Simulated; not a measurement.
# Al3Sn2: geometry relaxation (part 1 of 2)

Al3Sn2 (P-3m1, 5 atoms in the cell), computed with DFT PBEsol, scalar-relativistic, plane waves, PAW, no spin polarisation.

The structure was made by swapping elements on the sites of another compound; it need not be a known phase. It belongs to a series of runs on one base structure; here: Cu -> Sn on all its sites, cell and atoms relaxed.

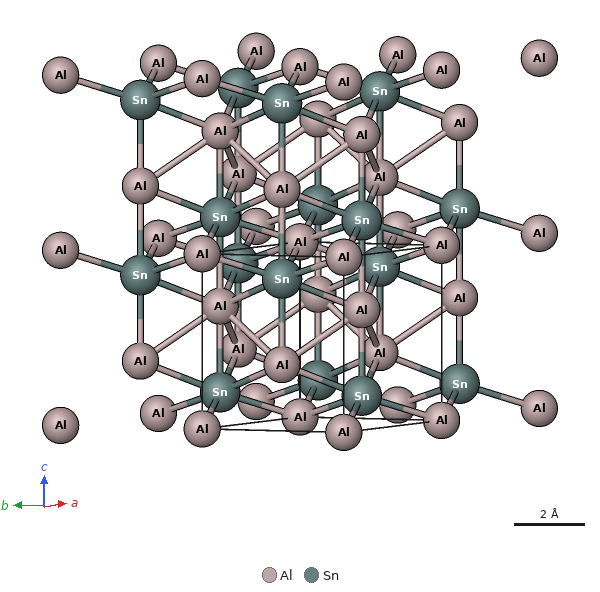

Fig. 1: The input geometry (ball-and-stick view of the cell of the calculation, repeated 2 × 2 × 2, seen at an oblique angle).

### Input
```yaml
crystal:
  lattice:
    - [4.1595155523, 0.0, 0.0]
    - [-2.0797577762, 3.6022461357, 0.0]
    - [0.0, 0.0, 5.0561652294]
  atoms:
    - { symbol: Al, position: [0.0, 0.0, 0.0] }
    - { symbol: Al, position: [0.3333333333, 0.6666666667, 0.3515059866] }
    - { symbol: Al, position: [0.6666666667, 0.3333333333, 0.6484940134] }
    - { symbol: Sn, position: [0.3333333333, 0.6666666667, 0.8422899902] }
    - { symbol: Sn, position: [0.6666666667, 0.3333333333, 0.1577100098] }
basis:
  ecutwfc: 420
kpoints:
  mp_grid: { grid: [6, 6, 4] }
hamiltonian:
  xc: pbesol
scf:
  occupations: { method: gaussian, width: 0.1 }
output:
  forces: true
  stress: true
  eigenvalues: true
relax:
  adjacent_minimum: "off"
  f_tol: 0.05
  max_steps: 60
  cell: { stress_tol: 0.5 }
```

Command:
```bash
dft run input.yaml --threads 1 --pin off --max-ram 2560MiB --backend cpu --events-out ev --progress --plain --runs-dir out
```

### Log
```
Engine: dft, aarch64-unknown-linux-gnu
Pseudopotentials: kind: paw
Pseudopotential: Al, paw, valence charge 3, recommended cutoff 420 eV (normal), Al.paw
Pseudopotential: Sn, paw, valence charge 14, recommended cutoff 420 eV (normal), Sn.paw
Functional definition: PBEsol
  exchange = pbesol_x
  correlation = pbesol_c
Crystal: 5 atoms, lattice volume = 75.760 Å³
Basis set: ecut = 420 eV, 1463 PW (Γ), exchange–correlation on 60×60×72 points (8 copies of the dense FFT grid, shifted against one another)
Bands: 24, of which v1, the nominal top of the filled ones, is band 19 counted from 1 (18 counted from 0)
Symmetry: 12 space group operations
Space group: P-3m1 (ITA 164), of the structure as read, at distance tolerance 4.2e-5 Å
k-points: 24 of 144
Non-local potential: Al, projectors of the file, l = 0: 2, l = 1: 2, l = 2: 1
Non-local potential: Sn, projectors of the file, l = 0: 2, l = 1: 2, l = 2: 2, l = 3: 2
PAW form: soft (Blöchl's): semilocal exchange-correlation on the pseudo side does not see the compensation charge
PAW frozen core: Al, regenerated for the run's functional, and the local potential with it (the file was generated under x = pbe(κ = 0.804, μ = 0.2195149727645171), c = pbe(β = 0.06672455060314922))
PAW frozen core: Sn, regenerated for the run's functional, and the local potential with it (the file was generated under x = pbe(κ = 0.804, μ = 0.2195149727645171), c = pbe(β = 0.06672455060314922))
PAW one-centre angular grid: Al, 110 points (default); XC on 64 Gauss nodes
PAW one-centre angular grid: Sn, 590 points (default); XC on 64 Gauss nodes
Initial density: superposition of atomic densities (neutral atoms: chi_scale 0, normalization atom), corrected by the library's trained network
Initial wavefunctions: pseudopotential atomic-orbital guess
Functional: x = pbesol(κ = 0.804, μ = 0.12345679012345678), c = pbesol(β = 0.046)
SCF iter   1: F=—  HF=-13466.300619 eV  |F-HF|=—  |Δ(HF+E_count)|=         —  Δρ=5.50e-3  dr2=5.32e-2  ethr=1.77e-3  ⟨swp⟩=8.8  Hψ=3400  notcnv=0
preconditioner: auto → Kerker (q_TF=auto, 2.421 Å⁻¹)  [metal: Δε(μ)=0.070 eV  Ē_g=17.501 eV  σ=0.100 eV  W_gap=0.38  n_scr=20 (ndim 8)  ℏωp=26.0 eV  f_vac=0.000  D(μ)=2.10/eV (n_scr^D=20)]
SCF iter   2: F=—  HF=-13466.291349 eV  |F-HF|=—  |Δ(HF+E_count)|=   9.27e-3  Δρ=3.36e-3  dr2=2.19e-2  ethr=1.44e-4  ⟨swp⟩=1.2  Hψ=773  notcnv=0
SCF iter   3: F=—  HF=-13466.284795 eV  |F-HF|=—  |Δ(HF+E_count)|=   6.55e-3  Δρ=4.68e-4  dr2=1.92e-4  ethr=5.91e-5  ⟨swp⟩=2.0  Hψ=708  notcnv=0
SCF iter   4: F=—  HF=-13466.284760 eV  |F-HF|=—  |Δ(HF+E_count)|=   3.48e-5  Δρ=1.22e-4  dr2=1.13e-5  ethr=5.20e-7  ⟨swp⟩=2.1  Hψ=992  notcnv=0
SCF iter   5: F=—  HF=-13466.284736 eV  |F-HF|=—  |Δ(HF+E_count)|=   2.41e-5  Δρ=4.84e-5  dr2=2.73e-6  ethr=3.05e-8  ⟨swp⟩=2.0  Hψ=996  notcnv=0  defer=1
SCF iter   6: F=—  HF=-13466.284735 eV  |F-HF|=—  |Δ(HF+E_count)|=   3.94e-7  Δρ=1.80e-5  dr2=5.05e-7  ethr=7.39e-9  ⟨swp⟩=2.1  Hψ=980  notcnv=0  defer=1
SCF iter   7: F=-13466.284735 eV  HF=-13466.284735 eV  |F-HF|=7.75e-9  |Δ(HF+E_count)|=   4.10e-8  Δρ=4.58e-6  dr2=3.17e-8  ethr=2.70e-10  ⟨swp⟩=9.8  Hψ=2632  notcnv=0
SCF 1 converged in 7 iterations: F = -13466.284735 eV  dr2 = 3.17e-8
  greatest PAW one-centre occupation: 0.992 electrons in one spin orbital (limit 2), on the Sn atom at site 4 (counted from 0), in its partial waves of l = 2
relax step   1: F+E_penalty+E_count = -13466.28473524 eV  Δ(F+E_penalty+E_count) = +0.000e0 eV  max|allowed force component| = 2.804e0 eV/Å  Δτ_max = 0.0000 Å  P = +61.481 GPa  Ω = 75.760 Å³  (7 SCF iters, dr2 threshold 1.00e-7 eV, accepted)
Crystal: 5 atoms, lattice volume = 86.655 Å³
Basis set: ecut = 420 eV, 1739 PW (Γ), exchange–correlation on 60×60×72 points (8 copies of the dense FFT grid, shifted against one another)
Initial density: handed on by an earlier stage of this run
Initial wavefunctions: those handed on with the density
iter 1 solved again at ethr=1.50e-4 eV; its pass at ethr=3.10e-3 eV (dr2=5.56e-2 eV) is discarded
SCF iter   1: F=—  HF=-13469.570043 eV  |F-HF|=—  |Δ(HF+E_count)|=         —  Δρ=7.77e-3  dr2=5.57e-2  ethr=1.50e-4  ⟨swp⟩=1.0  Hψ=4033  notcnv=0
preconditioner: auto → Resta (q_TF=auto, 2.368 Å⁻¹)  ε∞=3.1  [insulator: Δε(μ)=0.107 eV  Ē_g=16.924 eV  σ=0.100 eV  W_gap=0.55  n_scr=20 (ndim 8)  ℏωp=24.3 eV  f_vac=0.000  D(μ)=1.18/eV (n_scr^D=2)  ε∞_Penn≈3.1]
SCF iter   2: F=—  HF=-13469.548524 eV  |F-HF|=—  |Δ(HF+E_count)|=   2.15e-2  Δρ=4.06e-3  dr2=1.15e-2  ethr=1.50e-4  ⟨swp⟩=2.5  Hψ=1001  notcnv=0
preconditioner: auto → Kerker (q_TF=auto, 2.368 Å⁻¹)  [metal: Δε(μ)=0.095 eV  Ē_g=16.846 eV  σ=0.100 eV  W_gap=0.50  n_scr=20 (ndim 8)  ℏωp=24.3 eV  f_vac=0.000  D(μ)=1.19/eV (n_scr^D=2)]
SCF iter   3: F=—  HF=-13469.542956 eV  |F-HF|=—  |Δ(HF+E_count)|=   5.57e-3  Δρ=9.62e-4  dr2=8.95e-4  ethr=3.10e-5  ⟨swp⟩=2.5  Hψ=770  notcnv=0
SCF iter   4: F=—  HF=-13469.542687 eV  |F-HF|=—  |Δ(HF+E_count)|=   2.69e-4  Δρ=2.15e-4  dr2=6.71e-5  ethr=2.42e-6  ⟨swp⟩=2.2  Hψ=1026  notcnv=0
SCF iter   5: F=—  HF=-13469.542663 eV  |F-HF|=—  |Δ(HF+E_count)|=   2.38e-5  Δρ=4.25e-5  dr2=2.14e-6  ethr=1.81e-7  ⟨swp⟩=3.0  Hψ=1037  notcnv=0
SCF iter   6: F=-13469.542663 eV  HF=-13469.542663 eV  |F-HF|=6.76e-8  |Δ(HF+E_count)|=   1.83e-7  Δρ=1.11e-5  dr2=2.26e-7  ethr=1.35e-9  ⟨swp⟩=7.0  Hψ=2635  notcnv=0
SCF 2 converged in 6 iterations: F = -13469.542663 eV  dr2 = 2.26e-7
  greatest PAW one-centre occupation: 0.991 electrons in one spin orbital (limit 2), on the Sn atom at site 4 (counted from 0), in its partial waves of l = 2
relax step   2: F+E_penalty+E_count = -13469.54266313 eV  Δ(F+E_penalty+E_count) = -3.258e0 eV  max|allowed force component| = 7.912e-1 eV/Å  Δτ_max = 0.0670 Å  P = +30.618 GPa  Ω = 86.655 Å³  energy of the carried Pulay correction = -5.996e-3 eV  (6 SCF iters, dr2 threshold 5.00e-7 eV, accepted)
[... from here on the SCF iterations and repeated set-up lines of each step are left out, up to the last step ...]
SCF 3 converged in 7 iterations: F = -13471.179557 eV  dr2 = 1.28e-8
relax step   3: F+E_penalty+E_count = -13471.17955721 eV  Δ(F+E_penalty+E_count) = -1.637e0 eV  max|allowed force component| = 5.478e-1 eV/Å  Δτ_max = 0.0574 Å  P = +12.432 GPa  Ω = 98.638 Å³  energy of the carried Pulay correction = -1.173e-2 eV  (7 SCF iters, dr2 threshold 5.00e-7 eV, accepted)
SCF 4 converged in 7 iterations: F = -13471.792532 eV  dr2 = 2.88e-8
relax step   4: F+E_penalty+E_count = -13471.79253229 eV  Δ(F+E_penalty+E_count) = -6.130e-1 eV  max|allowed force component| = 4.009e-1 eV/Å  Δτ_max = 0.0655 Å  P = +1.689 GPa  Ω = 111.621 Å³  energy of the carried Pulay correction = -1.714e-2 eV  (7 SCF iters, dr2 threshold 5.00e-7 eV, accepted)
SCF 5 converged in 7 iterations: F = -13471.889721 eV  dr2 = 3.18e-8
relax step   5: F+E_penalty+E_count = -13471.88972137 eV  Δ(F+E_penalty+E_count) = -9.719e-2 eV  max|allowed force component| = 3.099e-1 eV/Å  Δτ_max = 0.1029 Å  P = +0.845 GPa  Ω = 112.999 Å³  energy of the carried Pulay correction = -1.767e-2 eV  (7 SCF iters, dr2 threshold 5.00e-7 eV, accepted)
SCF 6 converged in 7 iterations: F = -13471.992940 eV  dr2 = 1.24e-7
relax step   6: F+E_penalty+E_count = -13471.99293964 eV  Δ(F+E_penalty+E_count) = -1.032e-1 eV  max|allowed force component| = 1.721e-1 eV/Å  Δτ_max = 0.1949 Å  P = -0.038 GPa  Ω = 114.678 Å³  energy of the carried Pulay correction = -1.831e-2 eV  (7 SCF iters, dr2 threshold 5.00e-7 eV, accepted)
SCF 7 converged in 7 iterations: F = -13472.054647 eV  dr2 = 1.23e-7
relax step   7: F+E_penalty+E_count = -13472.05464688 eV  Δ(F+E_penalty+E_count) = -6.171e-2 eV  max|allowed force component| = 1.556e-1 eV/Å  Δτ_max = 0.1950 Å  P = -0.389 GPa  Ω = 115.173 Å³  energy of the carried Pulay correction = -1.849e-2 eV  (7 SCF iters, dr2 threshold 5.00e-7 eV, accepted)
SCF 8 converged in 6 iterations: F = -13472.076537 eV  dr2 = 2.07e-7
relax step   8: F+E_penalty+E_count = -13472.07653745 eV  Δ(F+E_penalty+E_count) = -2.189e-2 eV  max|allowed force component| = 6.711e-2 eV/Å  Δτ_max = 0.0627 Å  P = -0.047 GPa  Ω = 114.052 Å³  energy of the carried Pulay correction = -1.807e-2 eV  (6 SCF iters, dr2 threshold 5.00e-7 eV, accepted)
SCF 9 converged in 7 iterations: F = -13472.126719 eV  dr2 = 1.40e-7
relax step   9: F+E_penalty+E_count = -13472.12671919 eV  Δ(F+E_penalty+E_count) = -5.018e-2 eV  max|allowed force component| = 4.015e-2 eV/Å  Δτ_max = 0.1987 Å  P = +0.080 GPa  Ω = 112.305 Å³  energy of the carried Pulay correction = -1.740e-2 eV  (7 SCF iters, dr2 threshold 2.81e-7 eV, accepted)
SCF 10 converged in 7 iterations: F = -13472.134807 eV  dr2 = 1.47e-7
relax step  10: F+E_penalty+E_count = -13472.13480686 eV  Δ(F+E_penalty+E_count) = -8.088e-3 eV  max|allowed force component| = 4.162e-2 eV/Å  Δτ_max = 0.1940 Å  P = +0.260 GPa  Ω = 110.271 Å³  energy of the carried Pulay correction = -1.661e-2 eV  (7 SCF iters, dr2 threshold 5.00e-7 eV, accepted)
SCF 11 converged in 7 iterations: F = -13472.137523 eV  dr2 = 4.84e-8
relax step  11: F+E_penalty+E_count = -13472.13752330 eV  Δ(F+E_penalty+E_count) = -2.716e-3 eV  max|allowed force component| = 1.274e-1 eV/Å  Δτ_max = 0.1039 Å  P = +2.281 GPa  Ω = 106.437 Å³  energy of the carried Pulay correction = -1.507e-2 eV  (7 SCF iters, dr2 threshold 5.00e-7 eV, accepted)
SCF 12 converged in 7 iterations: F = -13472.164524 eV  dr2 = 1.22e-7
relax step  12: F+E_penalty+E_count = -13472.16452446 eV  Δ(F+E_penalty+E_count) = -2.700e-2 eV  max|allowed force component| = 9.345e-2 eV/Å  Δτ_max = 0.1219 Å  P = -0.005 GPa  Ω = 110.562 Å³  energy of the carried Pulay correction = -1.672e-2 eV  (7 SCF iters, dr2 threshold 5.00e-7 eV, accepted)
SCF 13 converged in 6 iterations: F = -13472.166236 eV  dr2 = 1.55e-7
relax step  13: F+E_penalty+E_count = -13472.16623560 eV  Δ(F+E_penalty+E_count) = -1.711e-3 eV  max|allowed force component| = 6.726e-2 eV/Å  Δτ_max = 0.0785 Å  P = -1.343 GPa  Ω = 112.474 Å³  energy of the carried Pulay correction = -1.747e-2 eV  (6 SCF iters, dr2 threshold 5.00e-7 eV, accepted)
SCF 14 converged in 5 iterations: F = -13472.178325 eV  dr2 = 3.14e-7
relax step  14: F+E_penalty+E_count = -13472.17832539 eV  Δ(F+E_penalty+E_count) = -1.209e-2 eV  max|allowed force component| = 1.656e-1 eV/Å  Δτ_max = 0.0316 Å  P = -1.042 GPa  Ω = 111.459 Å³  energy of the carried Pulay correction = -1.707e-2 eV  (5 SCF iters, dr2 threshold 5.00e-7 eV, accepted)
SCF 15 converged in 6 iterations: F = -13472.180525 eV  dr2 = 1.78e-7
relax step  15: F+E_penalty+E_count = -13472.18052470 eV  Δ(F+E_penalty+E_count) = -2.199e-3 eV  max|allowed force component| = 1.634e-1 eV/Å  Δτ_max = 0.0819 Å  P = +1.552 GPa  Ω = 107.824 Å³  energy of the carried Pulay correction = -1.563e-2 eV  (6 SCF iters, dr2 threshold 5.00e-7 eV, accepted)
SCF 16 converged in 6 iterations: F = -13472.198164 eV  dr2 = 4.39e-8
relax step  16: F+E_penalty+E_count = -13472.19816433 eV  Δ(F+E_penalty+E_count) = -1.764e-2 eV  max|allowed force component| = 5.145e-2 eV/Å  Δτ_max = 0.0394 Å  P = -0.010 GPa  Ω = 109.842 Å³  energy of the carried Pulay correction = -1.644e-2 eV  (6 SCF iters, dr2 threshold 5.00e-7 eV, accepted)
SCF 17 converged in 5 iterations: F = -13472.199625 eV  dr2 = 4.74e-9
relax step  17: F+E_penalty+E_count = -13472.19962460 eV  Δ(F+E_penalty+E_count) = -1.460e-3 eV  max|allowed force component| = 1.628e-2 eV/Å  Δτ_max = 0.0124 Å  P = +0.042 GPa  Ω = 109.649 Å³  energy of the carried Pulay correction = -1.636e-2 eV  (5 SCF iters, dr2 threshold 1.65e-7 eV, accepted)
SCF 18 converged in 6 iterations: F = -13472.295165 eV  dr2 = 1.59e-9
relax step  18: F+E_penalty+E_count = -13472.29516547 eV  Δ(F+E_penalty+E_count) = -9.554e-2 eV  max|allowed force component| = 1.883e-2 eV/Å  Δτ_max = 0.0000 Å  P = +1.013 GPa  Ω = 109.649 Å³  stress off target by 2.45e0 GPa  SCF on the basis re-selected at this cell (its energy is not comparable with the rows above)  (6 SCF iters)
SCF 19 converged in 6 iterations: F = -13472.331835 eV  dr2 = 1.48e-7
relax step  19: F+E_penalty+E_count = -13472.33183485 eV  Δ(F+E_penalty+E_count) = -3.667e-2 eV  max|allowed force component| = 1.014e-1 eV/Å  Δτ_max = 0.0409 Å  P = +0.460 GPa  Ω = 110.633 Å³  energy of the carried Pulay correction = -2.388e-4 eV  (6 SCF iters, dr2 threshold 5.00e-7 eV, accepted)
SCF 20 converged in 6 iterations: F = -13472.333279 eV  dr2 = 6.94e-8
relax step  20: F+E_penalty+E_count = -13472.33327884 eV  Δ(F+E_penalty+E_count) = -1.444e-3 eV  max|allowed force component| = 6.610e-2 eV/Å  Δτ_max = 0.0414 Å  P = -0.321 GPa  Ω = 112.439 Å³  energy of the carried Pulay correction = -7.294e-4 eV  (6 SCF iters, dr2 threshold 5.00e-7 eV, accepted)
SCF 21 converged in 5 iterations: F = -13472.338068 eV  dr2 = 1.37e-7
relax step  21: F+E_penalty+E_count = -13472.33806784 eV  Δ(F+E_penalty+E_count) = -4.789e-3 eV  max|allowed force component| = 2.305e-2 eV/Å  Δτ_max = 0.0295 Å  P = -0.147 GPa  Ω = 111.933 Å³  energy of the carried Pulay correction = -5.874e-4 eV  (5 SCF iters, dr2 threshold 5.00e-7 eV, accepted)
iter 1 solved again at ethr=4.65e-7 eV; its pass at ethr=3.10e-3 eV (dr2=1.72e-4 eV) is discarded
SCF iter   1: F=—  HF=-13472.338994 eV  |F-HF|=—  |Δ(HF+E_count)|=         —  Δρ=3.89e-5  dr2=3.20e-7  ethr=4.65e-7  ⟨swp⟩=3.0  Hψ=4559  notcnv=0
preconditioner: auto → Kerker (q_TF=auto, 2.269 Å⁻¹)  [metal: Δε(μ)=0.077 eV  Ē_g=6.558 eV  σ=0.100 eV  W_gap=0.41  n_scr=22 (ndim 8)  ℏωp=14.5 eV  f_vac=0.000  D(μ)=1.53/eV (n_scr^D=2)]
SCF iter   2: F=—  HF=-13472.338953 eV  |F-HF|=—  |Δ(HF+E_count)|=   4.09e-5  Δρ=2.09e-5  dr2=1.29e-7  ethr=8.64e-10  ⟨swp⟩=2.7  Hψ=1059  notcnv=0
SCF iter   3: F=—  HF=-13472.338953 eV  |F-HF|=—  |Δ(HF+E_count)|=   1.87e-7  Δρ=3.45e-6  dr2=1.37e-8  ethr=3.48e-10  ⟨swp⟩=2.6  Hψ=812  notcnv=0
SCF iter   4: F=-13472.338953 eV  HF=-13472.338953 eV  |F-HF|=9.09e-11  |Δ(HF+E_count)|=   1.64e-9  Δρ=1.22e-6  dr2=2.22e-9  ethr=1.35e-11  ⟨swp⟩=6.4  Hψ=2261  notcnv=0
SCF 22 converged in 4 iterations: F = -13472.338953 eV  dr2 = 2.22e-9
relax step  22: F+E_penalty+E_count = -13472.33895296 eV  Δ(F+E_penalty+E_count) = -8.851e-4 eV  max|allowed force component| = 2.303e-2 eV/Å  Δτ_max = 0.0000 Å  P = -0.147 GPa  Ω = 111.933 Å³  stress off target by 2.09e-1 GPa  SCF on the basis re-selected at this cell (its energy is not comparable with the rows above)  (4 SCF iters)
```

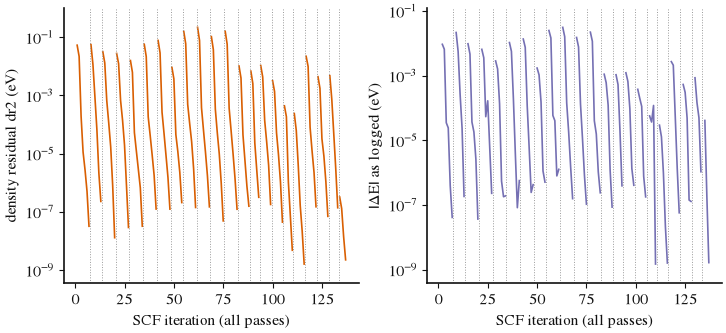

Fig. 2: Convergence of the self-consistent field: density residual dr2 and size of the energy change against the SCF iteration. The dotted lines part the SCF passes of the relaxation: geometry steps, rejected trials and re-solves on a re-selected basis. The 22 passes take 4 to 7 iterations each, 137 in all.

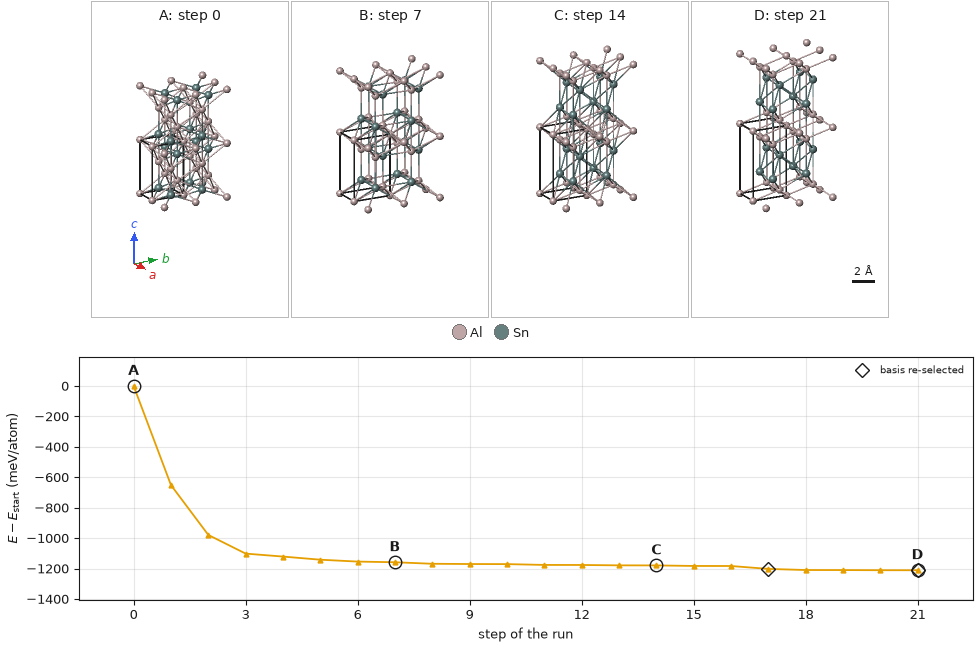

Fig. 3: Frames of the relaxation (ball-and-stick view of the cell of the calculation, repeated 2 × 2 × 2, seen slightly off an axis) above the curves, on which the letters mark them (the first geometry is step 0 here and step 1 in the log).

The PBEsol cell relaxation behind this (5 atoms in its input) needed 86 s of wall time on one thread of Arm Neoverse V1, with a peak memory of 0.38 GiB. The host was shared, and the program was a development build.
